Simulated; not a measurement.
Molecular dynamics, with input and output: SiHSOF$_{2}$ (part 1 of 2)

The run: molecular dynamics of SiHSOF$_{2}$, multiplicity 2, SMILES O[Si](F)(F)[S]. Method and program: UKS revPBE/def2-SVP.

The geometry comes from this level: PBE0-D4/def2-TZVP.

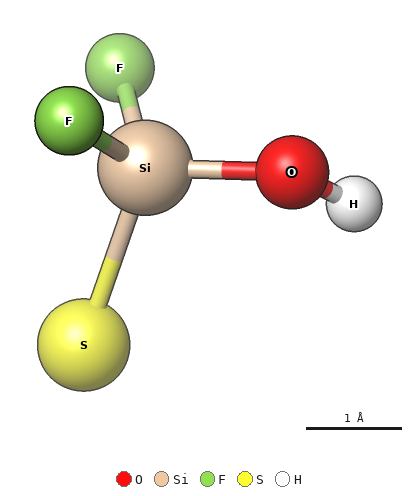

The input geometry (ball-and-stick view, seen at an oblique angle). Bond lengths as drawn: F–Si 1.57 to 1.58 Å, H–O 0.96 Å, O–Si 1.62 Å and S–Si 2.10 Å.

The input
```yaml
crystal:
  periodic: [false, false, false]
  atoms:
    - {symbol: O, position_ang: [-0.656246, 0.076057, 1.125347]}
    - {symbol: Si, position_ang: [0.329441, -0.113839, -0.139954]}
    - {symbol: F, position_ang: [1.778356, -0.197244, 0.468863]}
    - {symbol: F, position_ang: [0.085155, -1.468126, -0.917473]}
    - {symbol: S, position_ang: [0.097609, 1.437354, -1.543072]}
    - {symbol: H, position_ang: [-1.592215, 0.201798, 0.960189]}
basis:
  gaussian: {orbitals: def2-SVP}
magnetization: {spin_polarized: true, initial_magnetization: 1}
hamiltonian: {xc: {name: revPBE}}
md: {timestep: 2 fs, n_steps: 50, ensemble: nve, temperature: 1000, initial_velocities: maxwell_boltzmann, seed: 222}
```

Command:
```bash
dft run in.yaml --threads 4 --pin off --events-out ev --progress --plain --max-ram 10444MiB
```

What the program printed
```
Functional definition: revPBE
  name "revPBE"
  cite "Zhang & Yang, Phys. Rev. Lett. 80, 890 (1998) doi:10.1103/PhysRevLett.80.890"
  cite "Perdew, Burke & Ernzerhof, Phys. Rev. Lett. 77, 3865 (1996) doi:10.1103/PhysRevLett.77.3865"
  parameter kappa = 1.245
  parameter beta = 0.06672455060314922
  exchange = pbe_x(kappa = kappa, mu = beta*pi^2/3)
  correlation = pbe_c(beta = beta)
898 factors; their error is unknown
mean field evaluation 1: about -26188.9890 eV, gradient 4.6e1 eV
mean field evaluation 2: about -26147.3410 eV, gradient 1.0e2 eV
mean field evaluation 4: about -26195.8189 eV, gradient 5.9e0 eV
mean field evaluation 8: about -26195.9534 eV, gradient 1.5e-1 eV
mean field evaluation 16: about -26195.8875 eV, gradient 4.9e-3 eV
mean field evaluation 32: about -26195.7652 eV, gradient 2.7e0 eV
mean field -26195.88750118 eV, -962.6811094579 hartree, gradient 3.5e-6 eV, S^2 0.752479; 3 other end points of the search recorded, 0 dependent functions left out
the calculation of the forces begins
reference -26195.88753154 eV, -962.6811105739 hartree; 29, 28 occupied and 54, 55 virtual orbitals, 898 factors
md step     0: t =     0.00 fs  T =  1000.0 K  F+E_penalty+E_count = -26195.88750118 eV  E_kin = 0.517040 eV  conserved = -26195.37046118 eV  (99 SCF iters)
these checks for a lower state are left out or cut short: starts, cluster_reference, orbital_swaps, neighbouring_geometries, increment
898 factors; their error is unknown
mean field -26195.90678676 eV, -962.6818181900 hartree, gradient 4.3e-6 eV, S^2 0.752489; 0 other end points of the search recorded, 0 dependent functions left out
the calculation of the forces begins
reference -26195.90681721 eV, -962.6818193091 hartree; 29, 28 occupied and 54, 55 virtual orbitals, 898 factors
md step     1: t =     2.00 fs  T =  1040.4 K  F+E_penalty+E_count = -26195.90678676 eV  E_kin = 0.537909 eV  conserved = -26195.36887733 eV  (49 SCF iters)
[... from here on the SCF iterations and repeated set-up lines of each step are left out, up to the last step ...]
md step     2: t =     4.00 fs  T =  1061.2 K  F+E_penalty+E_count = -26195.91730510 eV  E_kin = 0.548680 eV  conserved = -26195.36862509 eV  (75 SCF iters)
md step     3: t =     6.00 fs  T =  1074.4 K  F+E_penalty+E_count = -26195.92379598 eV  E_kin = 0.555509 eV  conserved = -26195.36828709 eV  (51 SCF iters)
md step     4: t =     8.00 fs  T =  1074.6 K  F+E_penalty+E_count = -26195.92658679 eV  E_kin = 0.555585 eV  conserved = -26195.37100137 eV  (90 SCF iters)
md step     5: t =    10.00 fs  T =  1022.8 K  F+E_penalty+E_count = -26195.89820038 eV  E_kin = 0.528824 eV  conserved = -26195.36937657 eV  (59 SCF iters)
md step     6: t =    12.00 fs  T =   932.7 K  F+E_penalty+E_count = -26195.85042340 eV  E_kin = 0.482222 eV  conserved = -26195.36820153 eV  (60 SCF iters)
md step     7: t =    14.00 fs  T =   833.2 K  F+E_penalty+E_count = -26195.79776960 eV  E_kin = 0.430791 eV  conserved = -26195.36697881 eV  (59 SCF iters)
md step     8: t =    16.00 fs  T =   750.9 K  F+E_penalty+E_count = -26195.75799874 eV  E_kin = 0.388232 eV  conserved = -26195.36976715 eV  (55 SCF iters)
md step     9: t =    18.00 fs  T =   654.0 K  F+E_penalty+E_count = -26195.70478425 eV  E_kin = 0.338120 eV  conserved = -26195.36666380 eV  (53 SCF iters)
md step    10: t =    20.00 fs  T =   570.3 K  F+E_penalty+E_count = -26195.66222425 eV  E_kin = 0.294853 eV  conserved = -26195.36737122 eV  (57 SCF iters)
md step    11: t =    22.00 fs  T =   518.7 K  F+E_penalty+E_count = -26195.63254704 eV  E_kin = 0.268168 eV  conserved = -26195.36437855 eV  (56 SCF iters)
md step    12: t =    24.00 fs  T =   542.5 K  F+E_penalty+E_count = -26195.65059978 eV  E_kin = 0.280493 eV  conserved = -26195.37010658 eV  (42 SCF iters)
md step    13: t =    26.00 fs  T =   577.1 K  F+E_penalty+E_count = -26195.66124865 eV  E_kin = 0.298387 eV  conserved = -26195.36286133 eV  (41 SCF iters)
md step    14: t =    28.00 fs  T =   657.1 K  F+E_penalty+E_count = -26195.70949231 eV  E_kin = 0.339741 eV  conserved = -26195.36975101 eV  (40 SCF iters)
md step    15: t =    30.00 fs  T =   725.4 K  F+E_penalty+E_count = -26195.73949022 eV  E_kin = 0.375087 eV  conserved = -26195.36440360 eV  (37 SCF iters)
md step    16: t =    32.00 fs  T =   839.9 K  F+E_penalty+E_count = -26195.80711365 eV  E_kin = 0.434279 eV  conserved = -26195.37283480 eV  (37 SCF iters)
md step    17: t =    34.00 fs  T =   886.8 K  F+E_penalty+E_count = -26195.82205170 eV  E_kin = 0.458505 eV  conserved = -26195.36354656 eV  (37 SCF iters)
md step    18: t =    36.00 fs  T =   888.9 K  F+E_penalty+E_count = -26195.83308686 eV  E_kin = 0.459617 eV  conserved = -26195.37346950 eV  (37 SCF iters)
md step    19: t =    38.00 fs  T =   807.3 K  F+E_penalty+E_count = -26195.78182986 eV  E_kin = 0.417384 eV  conserved = -26195.36444598 eV  (39 SCF iters)
md step    20: t =    40.00 fs  T =   771.0 K  F+E_penalty+E_count = -26195.77064991 eV  E_kin = 0.398622 eV  conserved = -26195.37202795 eV  (39 SCF iters)
md step    21: t =    42.00 fs  T =   701.4 K  F+E_penalty+E_count = -26195.72265757 eV  E_kin = 0.362670 eV  conserved = -26195.35998762 eV  (36 SCF iters)
md step    22: t =    44.00 fs  T =   664.8 K  F+E_penalty+E_count = -26195.71473655 eV  E_kin = 0.343736 eV  conserved = -26195.37100056 eV  (38 SCF iters)
md step    23: t =    46.00 fs  T =   632.8 K  F+E_penalty+E_count = -26195.68997565 eV  E_kin = 0.327179 eV  conserved = -26195.36279701 eV  (36 SCF iters)
md step    24: t =    48.00 fs  T =   683.2 K  F+E_penalty+E_count = -26195.72654362 eV  E_kin = 0.353232 eV  conserved = -26195.37331203 eV  (39 SCF iters)
md step    25: t =    50.00 fs  T =   676.5 K  F+E_penalty+E_count = -26195.71155752 eV  E_kin = 0.349762 eV  conserved = -26195.36179564 eV  (39 SCF iters)
md step    26: t =    52.00 fs  T =   648.4 K  F+E_penalty+E_count = -26195.70885107 eV  E_kin = 0.335235 eV  conserved = -26195.37361626 eV  (39 SCF iters)
md step    27: t =    54.00 fs  T =   542.9 K  F+E_penalty+E_count = -26195.64477774 eV  E_kin = 0.280683 eV  conserved = -26195.36409507 eV  (37 SCF iters)
md step    28: t =    56.00 fs  T =   462.8 K  F+E_penalty+E_count = -26195.61188681 eV  E_kin = 0.239269 eV  conserved = -26195.37261812 eV  (39 SCF iters)
md step    29: t =    58.00 fs  T =   343.3 K  F+E_penalty+E_count = -26195.53664660 eV  E_kin = 0.177487 eV  conserved = -26195.35915957 eV  (37 SCF iters)
md step    30: t =    60.00 fs  T =   284.1 K  F+E_penalty+E_count = -26195.51660365 eV  E_kin = 0.146866 eV  conserved = -26195.36973769 eV  (39 SCF iters)
md step    31: t =    62.00 fs  T =   232.5 K  F+E_penalty+E_count = -26195.48148142 eV  E_kin = 0.120208 eV  conserved = -26195.36127355 eV  (40 SCF iters)
md step    32: t =    64.00 fs  T =   271.9 K  F+E_penalty+E_count = -26195.51162862 eV  E_kin = 0.140558 eV  conserved = -26195.37107050 eV  (40 SCF iters)
md step    33: t =    66.00 fs  T =   304.3 K  F+E_penalty+E_count = -26195.51663486 eV  E_kin = 0.157310 eV  conserved = -26195.35932478 eV  (40 SCF iters)
md step    34: t =    68.00 fs  T =   393.7 K  F+E_penalty+E_count = -26195.57417993 eV  E_kin = 0.203576 eV  conserved = -26195.37060440 eV  (41 SCF iters)
md step    35: t =    70.00 fs  T =   448.0 K  F+E_penalty+E_count = -26195.59426561 eV  E_kin = 0.231628 eV  conserved = -26195.36263792 eV  (41 SCF iters)
md step    36: t =    72.00 fs  T =   534.9 K  F+E_penalty+E_count = -26195.64889255 eV  E_kin = 0.276572 eV  conserved = -26195.37232053 eV  (42 SCF iters)
md step    37: t =    74.00 fs  T =   558.6 K  F+E_penalty+E_count = -26195.64915258 eV  E_kin = 0.288794 eV  conserved = -26195.36035877 eV  (42 SCF iters)
md step    38: t =    76.00 fs  T =   593.7 K  F+E_penalty+E_count = -26195.67921175 eV  E_kin = 0.306981 eV  conserved = -26195.37223110 eV  (41 SCF iters)
md step    39: t =    78.00 fs  T =   547.9 K  F+E_penalty+E_count = -26195.64637723 eV  E_kin = 0.283300 eV  conserved = -26195.36307740 eV  (42 SCF iters)
md step    40: t =    80.00 fs  T =   518.1 K  F+E_penalty+E_count = -26195.63961133 eV  E_kin = 0.267881 eV  conserved = -26195.37173070 eV  (43 SCF iters)
md step    41: t =    82.00 fs  T =   438.0 K  F+E_penalty+E_count = -26195.58480689 eV  E_kin = 0.226455 eV  conserved = -26195.35835214 eV  (54 SCF iters)
md step    42: t =    84.00 fs  T =   410.8 K  F+E_penalty+E_count = -26195.58212013 eV  E_kin = 0.212399 eV  conserved = -26195.36972086 eV  (99 SCF iters)
md step    43: t =    86.00 fs  T =   385.3 K  F+E_penalty+E_count = -26195.55922474 eV  E_kin = 0.199229 eV  conserved = -26195.35999537 eV  (53 SCF iters)
md step    44: t =    88.00 fs  T =   459.3 K  F+E_penalty+E_count = -26195.60862214 eV  E_kin = 0.237497 eV  conserved = -26195.37112506 eV  (54 SCF iters)
md step    45: t =    90.00 fs  T =   515.4 K  F+E_penalty+E_count = -26195.62439179 eV  E_kin = 0.266459 eV  conserved = -26195.35793327 eV  (47 SCF iters)
md step    46: t =    92.00 fs  T =   604.6 K  F+E_penalty+E_count = -26195.68337509 eV  E_kin = 0.312592 eV  conserved = -26195.37078315 eV  (49 SCF iters)
md step    47: t =    94.00 fs  T =   636.8 K  F+E_penalty+E_count = -26195.69095674 eV  E_kin = 0.329276 eV  conserved = -26195.36168033 eV  (73 SCF iters)
md step    48: t =    96.00 fs  T =   690.8 K  F+E_penalty+E_count = -26195.72936903 eV  E_kin = 0.357179 eV  conserved = -26195.37219015 eV  (73 SCF iters)
md step    49: t =    98.00 fs  T =   692.8 K  F+E_penalty+E_count = -26195.71649147 eV  E_kin = 0.358229 eV  conserved = -26195.35826275 eV  (76 SCF iters)
these checks for a lower state are left out or cut short: starts, cluster_reference, orbital_swaps, neighbouring_geometries, increment
898 factors; their error is unknown
mean field -26195.74087144 eV, -962.6757209146 hartree, gradient 3.7e-6 eV, S^2 0.752713; 0 other end points of the search recorded, 0 dependent functions left out
the calculation of the forces begins
reference -26195.74090180 eV, -962.6757220302 hartree; 29, 28 occupied and 54, 55 virtual orbitals, 898 factors
898 factors; their error is unknown
mean field evaluation 672: about -26195.7556 eV, gradient 3.6e0 eV
mean field evaluation 704: about -26195.7294 eV, gradient 1.0e0 eV
mean field -26195.74087144 eV, -962.6757209146 hartree, gradient 3.7e-6 eV, S^2 0.752713; 4 other end points of the search recorded, 0 dependent functions left out
the calculation of the forces begins
reference -26195.74090180 eV, -962.6757220302 hartree; 29, 28 occupied and 54, 55 virtual orbitals, 898 factors
md step    50: t =   100.00 fs  T =   724.2 K  F+E_penalty+E_count = -26195.74087144 eV  E_kin = 0.374458 eV  conserved = -26195.36641316 eV  (106 SCF iters)
```

Timing: the run behind this (6 atoms in its input) took 78 s of wall time on 4 threads of Arm Neoverse V2. The host was shared, so the time is rough. The program was a development build.
